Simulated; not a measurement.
# ScAl: which structure is lowest, part 2 of 3

Which of 2 starting structures gives the lowest energy for ScAl? Each is relaxed alike.

DFT PBE, scalar-relativistic, plane waves, PAW. Earlier steps stand in the parts before.

### 6 The relaxation (candidate B)

The input, input.yaml:

```yaml
crystal:
  lattice:
    - [2.163399, -5.250219, 0.0]
    - [2.163399, 5.250219, 0.0]
    - [0.0, 0.0, 3.771292]
  atoms:
    - { symbol: Sc, position: [0.864681, 0.135319, 0.25] }
    - { symbol: Sc, position: [0.135319, 0.864681, 0.75] }
    - { symbol: Al, position: [0.584505, 0.415495, 0.25] }
    - { symbol: Al, position: [0.415495, 0.584505, 0.75] }
basis:
  ecutwfc: 420
kpoints:
  mp_grid: { grid: [12, 12, 12] }
hamiltonian:
  xc: pbe
scf:
  occupations: { method: gaussian, width: 0.1 }
output:
  forces: true
  stress: true
  eigenvalues: true
relax:
  adjacent_minimum: "off"
  f_tol: 0.01
  max_steps: 80
  cell: { stress_tol: 0.05 }
```

Started as:

```console
$ dft run input.yaml --threads 1 --pin off --max-ram 2560MiB --backend cpu --events-out ev --progress --plain --runs-dir out
```

Output:

```text
Warning: RAYON_NUM_THREADS=1 ignored (pool sized by the plan → 1); use --threads N
Engine: dft, x86_64-unknown-linux-gnu
Pseudopotentials: kind: paw
Pseudopotential: Sc, paw, valence charge 11, recommended cutoff 420 eV (normal), Sc.paw
Pseudopotential: Al, paw, valence charge 3, recommended cutoff 420 eV (normal), Al.paw
Functional definition: PBE
  parameter kappa = 0.804
  parameter beta = 0.06672455060314922
  exchange = pbe_x(kappa = kappa, mu = beta*pi^2/3)
  correlation = pbe_c(beta = beta)
Crystal: 4 atoms, lattice volume = 85.671 Å³
Basis set: ecut = 420 eV, 1691 PW (Γ), exchange–correlation on 80×80×54 points (8 copies of the dense FFT grid, shifted against one another)
Bands: 18, of which v1, the nominal top of the filled ones, is band 14 counted from 1 (13 counted from 0)
Symmetry: 8 space group operations
Space group: Cmcm (ITA 63), of the structure as read, at distance tolerance 4.4e-5 Å
k-points: 301 of 1728
Non-local potential: Sc, projectors of the file, l = 0: 3, l = 1: 2, l = 2: 3, l = 3: 1
Non-local potential: Al, projectors of the file, l = 0: 2, l = 1: 2, l = 2: 1
PAW form: soft (Blöchl's): semilocal exchange-correlation on the pseudo side does not see the compensation charge
PAW one-centre angular grid: Sc, 590 points (default); XC on 64 Gauss nodes
PAW one-centre angular grid: Al, 110 points (default); XC on 64 Gauss nodes
Initial density: superposition of atomic densities (neutral atoms: chi_scale 0, normalization atom), corrected by the library's trained network
Initial wavefunctions: pseudopotential atomic-orbital guess
Functional: x = pbe(κ = 0.804, μ = 0.2195149727645171), c = pbe(β = 0.06672455060314922)
SCF iter   1: F=—  HF=-5347.966529 eV  |F-HF|=—  |Δ(HF+E_count)|=         —  Δρ=1.48e-3  dr2=1.32e-3  ethr=1.77e-3  ⟨swp⟩=5.3  Hψ=26857  notcnv=0
preconditioner: auto → Kerker (q_TF=auto, 2.264 Å⁻¹)  [metal: Δε(μ)=0.006 eV  Ē_g=3.754 eV  σ=0.100 eV  W_gap=0.03  n_scr=12 (ndim 8)  ℏωp=13.9 eV  f_vac=0.000  D(μ)=3.72/eV (n_scr^D=26)]
SCF iter   2: F=—  HF=-5347.966319 eV  |F-HF|=—  |Δ(HF+E_count)|=   2.10e-4  Δρ=8.58e-4  dr2=5.05e-4  ethr=4.72e-6  ⟨swp⟩=1.4  Hψ=8582  notcnv=0
SCF iter   3: F=—  HF=-5347.966427 eV  |F-HF|=—  |Δ(HF+E_count)|=   1.09e-4  Δρ=1.68e-4  dr2=2.21e-5  ethr=1.81e-6  ⟨swp⟩=2.3  Hψ=6873  notcnv=0
SCF iter   4: F=—  HF=-5347.966430 eV  |F-HF|=—  |Δ(HF+E_count)|=   3.23e-6  Δρ=3.70e-5  dr2=2.08e-6  ethr=7.91e-8  ⟨swp⟩=2.1  Hψ=7610  notcnv=0
SCF iter   5: F=—  HF=-5347.966430 eV  |F-HF|=—  |Δ(HF+E_count)|=   1.08e-7  Δρ=1.08e-5  dr2=1.02e-7  ethr=7.45e-9  ⟨swp⟩=2.0  Hψ=6962  notcnv=0
SCF iter   6: F=-5347.966430 eV  HF=-5347.966430 eV  |F-HF|=3.26e-9  |Δ(HF+E_count)|=   2.10e-8  Δρ=2.04e-6  dr2=7.00e-9  ethr=3.57e-10  ⟨swp⟩=4.1  Hψ=17302  notcnv=0
the search or the solves at the SCF's close seem to have found levels that the self-consistency loop had missed (the run counts 1). By its estimate they hold under 1e-12 electrons; where the run keeps them, the occupations were computed again with them
SCF 1 converged in 6 iterations: F = -5347.966430 eV  dr2 = 7.00e-9
relax step   1: F+E_penalty+E_count = -5347.96643028 eV  Δ(F+E_penalty+E_count) = +0.000e0 eV  max|allowed force component| = 6.413e-2 eV/Å  Δτ_max = 0.0000 Å  P = -0.126 GPa  Ω = 85.671 Å³  (6 SCF iters, dr2 threshold 1.00e-7 eV, accepted)
Crystal: 4 atoms, lattice volume = 85.237 Å³
Basis set: ecut = 420 eV, 1683 PW (Γ), exchange–correlation on 80×80×54 points (8 copies of the dense FFT grid, shifted against one another)
Initial density: handed on by an earlier stage of this run
Initial wavefunctions: those handed on with the density
iter 1 solved again at ethr=9.04e-6 eV; its pass at ethr=3.10e-3 eV (dr2=2.53e-3 eV) is discarded
SCF iter   1: F=—  HF=-5347.971393 eV  |F-HF|=—  |Δ(HF+E_count)|=         —  Δρ=1.06e-3  dr2=2.63e-3  ethr=9.04e-6  ⟨swp⟩=1.8  Hψ=35267  notcnv=0
preconditioner: auto → Kerker (q_TF=auto, 2.266 Å⁻¹)  [metal: Δε(μ)=0.004 eV  Ē_g=3.753 eV  σ=0.100 eV  W_gap=0.02  n_scr=12 (ndim 8)  ℏωp=13.9 eV  f_vac=0.000  D(μ)=3.76/eV (n_scr^D=26)]
SCF iter   2: F=—  HF=-5347.971024 eV  |F-HF|=—  |Δ(HF+E_count)|=   3.68e-4  Δρ=6.54e-4  dr2=1.06e-3  ethr=9.04e-6  ⟨swp⟩=1.0  Hψ=5418  notcnv=0
SCF iter   3: F=—  HF=-5347.970784 eV  |F-HF|=—  |Δ(HF+E_count)|=   2.40e-4  Δρ=5.78e-5  dr2=3.18e-6  ethr=3.78e-6  ⟨swp⟩=2.0  Hψ=7133  notcnv=0
SCF iter   4: F=—  HF=-5347.970788 eV  |F-HF|=—  |Δ(HF+E_count)|=   4.34e-6  Δρ=1.66e-5  dr2=3.40e-7  ethr=1.13e-8  ⟨swp⟩=2.2  Hψ=7642  notcnv=0
iter 5 did not close the SCF: its close was put off for the readings that it lacked (scf_convergence_deferred on its scf_iter line)
SCF iter   5: F=-5347.970788 eV  HF=-5347.970788 eV  |F-HF|=8.10e-9  |Δ(HF+E_count)|=   8.47e-8  Δρ=3.75e-6  dr2=1.74e-8  ethr=1.21e-9  ⟨swp⟩=2.4  Hψ=8035  notcnv=0
SCF iter   6: F=-5347.970788 eV  HF=-5347.970788 eV  |F-HF|=2.89e-10  |Δ(HF+E_count)|=   3.42e-9  Δρ=1.18e-6  dr2=1.26e-9  ethr=6.20e-11  ⟨swp⟩=1.4  Hψ=16066  notcnv=0
SCF 2 converged in 6 iterations: F = -5347.970788 eV  dr2 = 1.26e-9
relax step   2: F+E_penalty+E_count = -5347.97078819 eV  Δ(F+E_penalty+E_count) = -4.358e-3 eV  max|allowed force component| = 5.703e-2 eV/Å  Δτ_max = 0.0159 Å  P = +0.181 GPa  Ω = 85.237 Å³  energy of the carried Pulay correction = +1.022e-4 eV  (6 SCF iters, dr2 threshold 4.00e-7 eV, accepted)
Crystal: 4 atoms, lattice volume = 85.368 Å³
Basis set: ecut = 420 eV, 1675 PW (Γ), exchange–correlation on 80×80×54 points (8 copies of the dense FFT grid, shifted against one another)
iter 1 solved again at ethr=4.55e-6 eV; its pass at ethr=3.10e-3 eV (dr2=1.28e-3 eV) is discarded
SCF iter   1: F=—  HF=-5347.975700 eV  |F-HF|=—  |Δ(HF+E_count)|=         —  Δρ=1.03e-3  dr2=1.28e-3  ethr=4.55e-6  ⟨swp⟩=1.7  Hψ=36298  notcnv=0
preconditioner: auto → Kerker (q_TF=auto, 2.266 Å⁻¹)  [metal: Δε(μ)=0.004 eV  Ē_g=3.752 eV  σ=0.100 eV  W_gap=0.03  n_scr=12 (ndim 8)  ℏωp=13.9 eV  f_vac=0.000  D(μ)=3.85/eV (n_scr^D=34)]
SCF iter   2: F=—  HF=-5347.975561 eV  |F-HF|=—  |Δ(HF+E_count)|=   1.39e-4  Δρ=6.38e-4  dr2=4.74e-4  ethr=4.55e-6  ⟨swp⟩=1.0  Hψ=5428  notcnv=0
SCF iter   3: F=—  HF=-5347.975482 eV  |F-HF|=—  |Δ(HF+E_count)|=   7.99e-5  Δρ=8.42e-5  dr2=7.58e-6  ethr=1.69e-6  ⟨swp⟩=2.0  Hψ=6991  notcnv=0
SCF iter   4: F=—  HF=-5347.975492 eV  |F-HF|=—  |Δ(HF+E_count)|=   1.06e-5  Δρ=2.22e-5  dr2=4.59e-7  ethr=2.71e-8  ⟨swp⟩=2.0  Hψ=7241  notcnv=0
iter 5 did not close the SCF: its close was put off for the readings that it lacked (scf_convergence_deferred on its scf_iter line)
SCF iter   5: F=-5347.975492 eV  HF=-5347.975492 eV  |F-HF|=5.50e-9  |Δ(HF+E_count)|=   4.79e-8  Δρ=4.94e-6  dr2=2.63e-8  ethr=1.64e-9  ⟨swp⟩=2.2  Hψ=6668  notcnv=0
SCF iter   6: F=-5347.975492 eV  HF=-5347.975492 eV  |F-HF|=2.29e-10  |Δ(HF+E_count)|=  5.68e-10  Δρ=7.46e-7  dr2=7.22e-10  ethr=9.41e-11  ⟨swp⟩=2.0  Hψ=16121  notcnv=0
the search or the solves at the SCF's close seem to have found levels that the self-consistency loop had missed (the run counts 1). By its estimate they hold under 1e-12 electrons; where the run keeps them, the occupations were computed again with them
SCF 3 converged in 6 iterations: F = -5347.975492 eV  dr2 = 7.22e-10
relax step   3: F+E_penalty+E_count = -5347.97549216 eV  Δ(F+E_penalty+E_count) = -4.704e-3 eV  max|allowed force component| = 9.076e-2 eV/Å  Δτ_max = 0.0093 Å  P = +0.127 GPa  Ω = 85.368 Å³  energy of the carried Pulay correction = +7.143e-5 eV  (6 SCF iters, dr2 threshold 4.00e-7 eV, accepted)
[... from here on, the SCF cycles and remarks between the steps are left out ...]
relax step   4: F+E_penalty+E_count = -5347.98179324 eV  Δ(F+E_penalty+E_count) = -6.301e-3 eV  max|allowed force component| = 9.812e-2 eV/Å  Δτ_max = 0.0111 Å  P = +0.146 GPa  Ω = 85.392 Å³  energy of the carried Pulay correction = +6.572e-5 eV  (6 SCF iters, dr2 threshold 4.00e-7 eV, accepted)
relax step   5: F+E_penalty+E_count = -5347.98824025 eV  Δ(F+E_penalty+E_count) = -6.447e-3 eV  max|allowed force component| = 8.037e-2 eV/Å  Δτ_max = 0.0127 Å  P = +0.115 GPa  Ω = 85.400 Å³  energy of the carried Pulay correction = +6.375e-5 eV  (6 SCF iters, dr2 threshold 4.00e-7 eV, accepted)
relax step   6: F+E_penalty+E_count = -5347.99817797 eV  Δ(F+E_penalty+E_count) = -9.938e-3 eV  max|allowed force component| = 6.473e-2 eV/Å  Δτ_max = 0.0154 Å  P = +0.078 GPa  Ω = 85.296 Å³  energy of the carried Pulay correction = +8.830e-5 eV  (6 SCF iters, dr2 threshold 4.00e-7 eV, accepted)
relax step   7: F+E_penalty+E_count = -5348.04165163 eV  Δ(F+E_penalty+E_count) = -4.347e-2 eV  max|allowed force component| = 9.386e-2 eV/Å  Δτ_max = 0.0363 Å  P = -0.225 GPa  Ω = 84.984 Å³  energy of the carried Pulay correction = +1.622e-4 eV  (6 SCF iters, dr2 threshold 4.00e-7 eV, accepted)
relax step   8: F+E_penalty+E_count = -5348.13826463 eV  Δ(F+E_penalty+E_count) = -9.661e-2 eV  max|allowed force component| = 1.211e-1 eV/Å  Δτ_max = 0.0641 Å  P = -0.314 GPa  Ω = 83.597 Å³  energy of the carried Pulay correction = +4.935e-4 eV  (6 SCF iters, dr2 threshold 4.00e-7 eV, accepted)
relax step   9: F+E_penalty+E_count = -5348.23473592 eV  Δ(F+E_penalty+E_count) = -9.647e-2 eV  max|allowed force component| = 7.110e-2 eV/Å  Δτ_max = 0.0676 Å  P = +0.149 GPa  Ω = 81.669 Å³  energy of the carried Pulay correction = +9.630e-4 eV  (6 SCF iters, dr2 threshold 4.00e-7 eV, accepted)
relax step  10: F+E_penalty+E_count = -5348.25026951 eV  Δ(F+E_penalty+E_count) = -1.553e-2 eV  max|allowed force component| = 2.669e-2 eV/Å  Δτ_max = 0.0751 Å  P = +0.667 GPa  Ω = 79.865 Å³  energy of the carried Pulay correction = +1.412e-3 eV  (6 SCF iters, dr2 threshold 4.00e-7 eV, accepted)
relax step  11: F+E_penalty+E_count = -5348.24015096 eV  Δ(F+E_penalty+E_count) = +1.012e-2 eV  max|allowed force component| = 7.869e-2 eV/Å  Δτ_max = 0.0272 Å  P = -1.135 GPa  Ω = 82.265 Å³  energy of the carried Pulay correction = +8.166e-4 eV  (6 SCF iters, dr2 threshold 4.00e-7 eV, rejected (line search))
relax step  12: F+E_penalty+E_count = -5348.25688630 eV  Δ(F+E_penalty+E_count) = -6.617e-3 eV  max|allowed force component| = 1.719e-2 eV/Å  Δτ_max = 0.0103 Å  P = +0.092 GPa  Ω = 80.639 Å³  energy of the carried Pulay correction = +1.218e-3 eV  (8 SCF iters, accepted)
relax step  13: F+E_penalty+E_count = -5348.25862730 eV  Δ(F+E_penalty+E_count) = -1.741e-3 eV  max|allowed force component| = 6.559e-3 eV/Å  Δτ_max = 0.0102 Å  P = +0.038 GPa  Ω = 80.896 Å³  energy of the carried Pulay correction = +1.154e-3 eV  (6 SCF iters, dr2 threshold 4.00e-7 eV, accepted)
relax step  14: F+E_penalty+E_count = -5348.25862177 eV  Δ(F+E_penalty+E_count) = +5.525e-6 eV  max|allowed force component| = 4.289e-3 eV/Å  Δτ_max = 0.0028 Å  P = -0.015 GPa  Ω = 80.962 Å³  energy of the carried Pulay correction = +1.138e-3 eV  (6 SCF iters, dr2 threshold 9.60e-9 eV, accepted)
relax step  15: F+E_penalty+E_count = -5348.25863849 eV  Δ(F+E_penalty+E_count) = -1.672e-5 eV  max|allowed force component| = 4.980e-5 eV/Å  Δτ_max = 0.0009 Å  P = -0.001 GPa  Ω = 80.949 Å³  energy of the carried Pulay correction = +1.141e-3 eV  (6 SCF iters, dr2 threshold 9.42e-9 eV, accepted)
relax step  16: F+E_penalty+E_count = -5348.26597385 eV  Δ(F+E_penalty+E_count) = -7.335e-3 eV  max|allowed force component| = 1.951e-3 eV/Å  Δτ_max = 0.0000 Å  P = +0.104 GPa  Ω = 80.949 Å³  stress off target by 2.75e-1 GPa  SCF on the basis re-selected at this cell (its energy is not comparable with the rows above)  (6 SCF iters)
relax step  17: F+E_penalty+E_count = -5348.26614471 eV  Δ(F+E_penalty+E_count) = -1.709e-4 eV  max|allowed force component| = 3.819e-4 eV/Å  Δτ_max = 0.0015 Å  P = +0.009 GPa  Ω = 81.006 Å³  energy of the carried Pulay correction = -1.474e-5 eV  (6 SCF iters, dr2 threshold 1.89e-7 eV, accepted)
iter 1 solved again at ethr=4.37e-8 eV; its pass at ethr=3.10e-3 eV (dr2=1.22e-5 eV) is discarded
SCF iter   1: F=—  HF=-5348.266184 eV  |F-HF|=—  |Δ(HF+E_count)|=         —  Δρ=5.17e-6  dr2=7.01e-9  ethr=4.37e-8  ⟨swp⟩=2.9  Hψ=40610  notcnv=0
preconditioner: auto → Kerker (q_TF=auto, 2.286 Å⁻¹)  [metal: Δε(μ)=0.003 eV  Ē_g=3.927 eV  σ=0.100 eV  W_gap=0.02  n_scr=14 (ndim 8)  ℏωp=14.3 eV  f_vac=0.000  D(μ)=5.55/eV (n_scr^D=58)]
SCF iter   2: F=—  HF=-5348.266162 eV  |F-HF|=—  |Δ(HF+E_count)|=   2.18e-5  Δρ=2.52e-6  dr2=1.26e-9  ethr=2.50e-11  ⟨swp⟩=3.0  Hψ=10966  notcnv=0
SCF iter   3: F=—  HF=-5348.266162 eV  |F-HF|=—  |Δ(HF+E_count)|=   4.59e-9  Δρ=1.58e-6  dr2=4.77e-10  ethr=4.51e-12  ⟨swp⟩=1.0  Hψ=5433  notcnv=0
iter 4 did not close the SCF: its close was put off for the readings that it lacked (scf_convergence_deferred on its scf_iter line)
SCF iter   4: F=-5348.266162 eV  HF=-5348.266162 eV  |F-HF|=6.37e-12  |Δ(HF+E_count)|=   2.98e-9  Δρ=1.73e-7  dr2=1.70e-11  ethr=1.70e-12  ⟨swp⟩=2.0  Hψ=7017  notcnv=0
iter 5 did not close the SCF: its close was put off for the readings that it lacked (scf_convergence_deferred on its scf_iter line)
SCF iter   5: F=-5348.266162 eV  HF=-5348.266162 eV  |F-HF|=9.09e-13  |Δ(HF+E_count)|=  1.09e-11  Δρ=5.56e-8  dr2=2.85e-12  ethr=1.00e-12  ⟨swp⟩=1.0  Hψ=5418  notcnv=0
iter 6 did not close the SCF: its close was put off for the readings that it lacked (scf_convergence_deferred on its scf_iter line)
SCF iter   6: F=-5348.266162 eV  HF=-5348.266162 eV  |F-HF|=1.82e-12  |Δ(HF+E_count)|=    0.00e0  Δρ=2.12e-8  dr2=4.06e-13  ethr=1.00e-12  ⟨swp⟩=1.0  Hψ=5418  notcnv=0
iter 7 did not close the SCF: its close was put off for the readings that it lacked (scf_convergence_deferred on its scf_iter line)
SCF iter   7: F=-5348.266162 eV  HF=-5348.266162 eV  |F-HF|=0.00e0  |Δ(HF+E_count)|=    0.00e0  Δρ=6.64e-9  dr2=3.63e-14  ethr=1.00e-12  ⟨swp⟩=1.0  Hψ=5418  notcnv=0
SCF iter   8: F=-5348.266162 eV  HF=-5348.266162 eV  |F-HF|=9.09e-13  |Δ(HF+E_count)|=    0.00e0  Δρ=1.87e-9  dr2=3.21e-15  ethr=1.00e-12  ⟨swp⟩=1.0  Hψ=12040  notcnv=0
SCF 18 converged in 8 iterations: F = -5348.266162 eV  dr2 = 3.21e-15
relax step  18: F+E_penalty+E_count = -5348.26616201 eV  Δ(F+E_penalty+E_count) = -1.730e-5 eV  max|allowed force component| = 3.654e-4 eV/Å  Δτ_max = 0.0000 Å  P = +0.009 GPa  Ω = 81.006 Å³  stress off target by 2.01e-2 GPa  SCF on the basis re-selected at this cell (its energy is not comparable with the rows above)  (8 SCF iters)
basis re-selected at this cell: Δ(F+E_penalty+E_count) = -1.730e-5 eV, ΔP = +0.000 GPa vs the last step (what re-selecting the basis moved, of the pressure what is left beyond the Pulay correction that the steps carried, after the strain that the cell walked since its last selection, with what the two solves' SCF thresholds leave and, on support functions, any second-order correction that the steps lacked; it is no measure of the basis error at this ecutwfc). This SCF's stress stands 2.01e-2 GPa from its target on what of the cell is left free (relax.cell.stress_tol is 5.00e-2 GPa) and its largest allowed force component is 3.65e-4 eV/Å (relax.f_tol is 1.00e-2 eV/Å): within both
SCF converged after 8 iterations
Free energy (F): -5348.266162 eV
Harris-Foulkes:  -5348.266162 eV  (|F-HF|=9.09e-13)
Internal energy: -5348.238410 eV  (E = F + TS)
E sigma→0 (E₀):  -5348.252286 eV
Entropy (-TS):   -0.027752 eV (-6.938 meV/atom)
Fermi energy:    8.628354 eV
--- Per-component energies (eV) ---
  E_band       = -324.152120
  E_kinetic    = 566.857828
  E_local      = -1905.730971  (includes V_loc(G=0)·N_el)
  E_nonlocal   = 186.569028
  E_hartree    = 691.948335
  E_xc         = -288.111275
  E_vxc        = -316.171330  (∫ρ·V_xc dr)
  E_paw        = -2845.930778  (= ΣΔE_a)
  E_vpaw       = -239.573361  (= ΣTr[D̂ρ^β])
  E_aug_tail   = 0.000015  (compensation charges beyond the density's cutoff)
  E_ewald      = -1753.840591
  E_smearing   = -0.027752  (= −TS)
  E_closure    = 0.000000  (closes the sum)
  Σ components = -5348.266162   (vs F -5348.266162, Δ=0.00e0)
--- Forces (eV/Å), atoms counted from 1 ---
  atom   1  Sc     0.00000000    -0.00024961     0.00000000
  atom   2  Sc    -0.00000000     0.00024961    -0.00000000
  atom   3  Al     0.00000000     0.00036536     0.00000000
  atom   4  Al    -0.00000000    -0.00036536    -0.00000000
  max |Σ_I F_I| component: 5.42e-20 eV/Å
--- Stress (GPa, compression-positive) ---
       -0.002632       0.000000      -0.000000
        0.000000       0.008721       0.000000
       -0.000000       0.000000       0.020065
  P = ⅓ Tr σ = 0.0087 GPa (0.087 kbar)
--- Band table (eV; the first three rows and the last of 301) ---
  k-point 0: bands = ["-40.7421", "-40.7154", "-19.4465", "-19.4401", "-19.3472", "-19.3350", "-19.2610", "-19.2112", "0.4391", "4.5276", "6.2007", "7.2711", "7.6206", "9.3110", "9.6444", "10.2767", "10.4260", "10.7424"]
  k-point 1: bands = ["-40.7417", "-40.7158", "-19.4478", "-19.4406", "-19.3462", "-19.3355", "-19.2601", "-19.2120", "0.4955", "4.5194", "6.2430", "6.7966", "7.9860", "9.1710", "9.6449", "10.3310", "10.3488", "10.8207"]
  k-point 2: bands = ["-40.7403", "-40.7171", "-19.4512", "-19.4424", "-19.3440", "-19.3368", "-19.2575", "-19.2144", "0.6636", "4.4344", "6.2654", "6.3678", "8.2554", "8.8332", "9.6791", "10.1807", "10.4844", "10.7200"]
  k-point 300: bands = ["-40.7284", "-40.7284", "-19.4674", "-19.4674", "-19.3289", "-19.3289", "-19.2355", "-19.2355", "2.7351", "2.7351", "5.2083", "5.2083", "9.0276", "9.0276", "10.1854", "10.1854", "10.3788", "10.3788"]
--- Relaxed structure (16 steps of the walk, 15 accepted, 2 SCFs on fresh bases) ---
  F+E_penalty+E_count = -5348.26616201 eV   max|allowed force component| = 3.654e-4 eV/Å   (the final SCF, on the basis selected at the relaxed cell)
  cell:  # Å, volume = 81.0058 Å³
    - [1.6753264006419635, -5.546707974653825, 2.669238963427654e-32]
    - [1.6753264006419635, 5.546707974653825, -1.4594516847983378e-32]
    - [1.054465931988623e-32, -1.482842716859001e-32, 4.358643659751327]
  atoms:
    - { symbol: Sc, position: [0.838421774123042, 0.16157822587695797, 0.25000000000000006] }
    - { symbol: Sc, position: [0.16157822587695797, 0.838421774123042, 0.7500000000000001] }
    - { symbol: Al, position: [0.5699431724146199, 0.43005682758538016, 0.25000000000000006] }
    - { symbol: Al, position: [0.43005682758538016, 0.5699431724146199, 0.7500000000000001] }
```

Run time: 9.1 min. Hardware: 1 thread of Intel Xeon Platinum 8488C (Sapphire Rapids), shared host; peak memory 0.72 GiB.

Step by step:

```csv
step,E - E(step 1) (eV/cell),largest force component (eV/Å),pressure (GPa),volume (Å³)
1,0.0000,0.0641,-0.13,85.67
2,-0.0044,0.0570,0.18,85.24
3,-0.0091,0.0908,0.13,85.37
4,-0.0154,0.0981,0.15,85.39
5,-0.0218,0.0804,0.11,85.40
6,-0.0317,0.0647,0.08,85.30
7,-0.0752,0.0939,-0.22,84.98
8,-0.1718,0.1211,-0.31,83.60
9,-0.2683,0.0711,0.15,81.67
10,-0.2838,0.0267,0.67,79.86
11,-0.2737,0.0787,-1.13,82.27
12,-0.2905,0.0172,0.09,80.64
13,-0.2922,0.0066,0.04,80.90
14,-0.2922,0.0043,-0.02,80.96
15,-0.2922,0.0001,0.00,80.95
16,-0.2995,0.0020,0.10,80.95
17,-0.2997,0.0004,0.01,81.01
18,-0.2997,0.0004,0.01,81.01
```

Step 1 is the start. Steps 16, 18 each repeat the geometry before them on a plane-wave basis chosen anew, so the energy can jump there without any move. Step 11 was tried and not accepted.

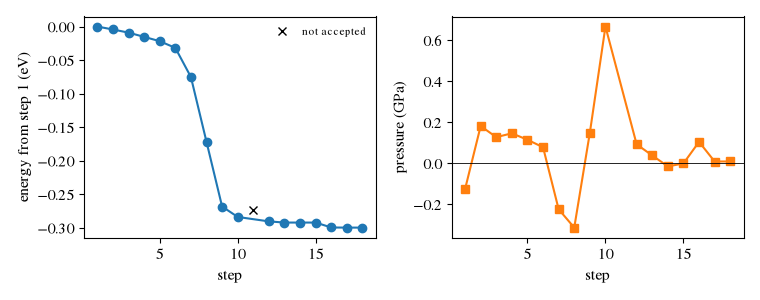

Energy and pressure along the relaxation.

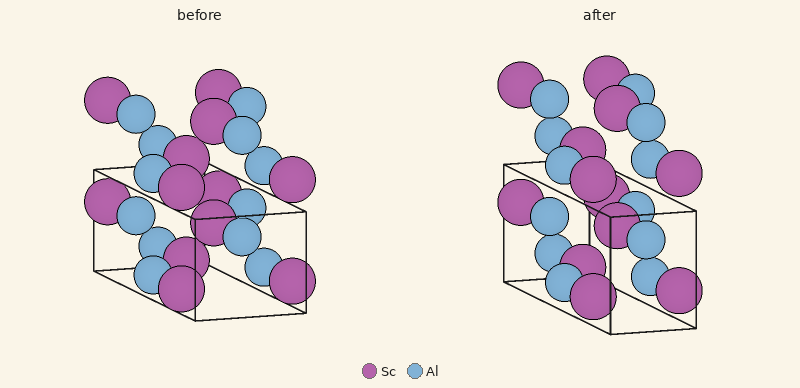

Before and after, at one scale.

Lengths and angles in the start's conventional setting:

|  | before | after | change |
| --- | --- | --- | --- |
| a (Å) | 4.327 | 3.351 | -22.6 % |
| b (Å) | 10.500 | 11.093 | +5.6 % |
| c (Å) | 3.771 | 4.359 | +15.6 % |
| volume (Å³/atom) | 21.42 | 20.25 | -5.4 % |
| shortest distance (Å) | 2.589 | 2.675 | +3.3 % |
| space group (0.01 Å) | Cmcm | Cmcm | same |

Forces and stress were held to the start's 8 operations: a distortion of lower symmetry was not tested.

(Continued in part 3 of 3.)
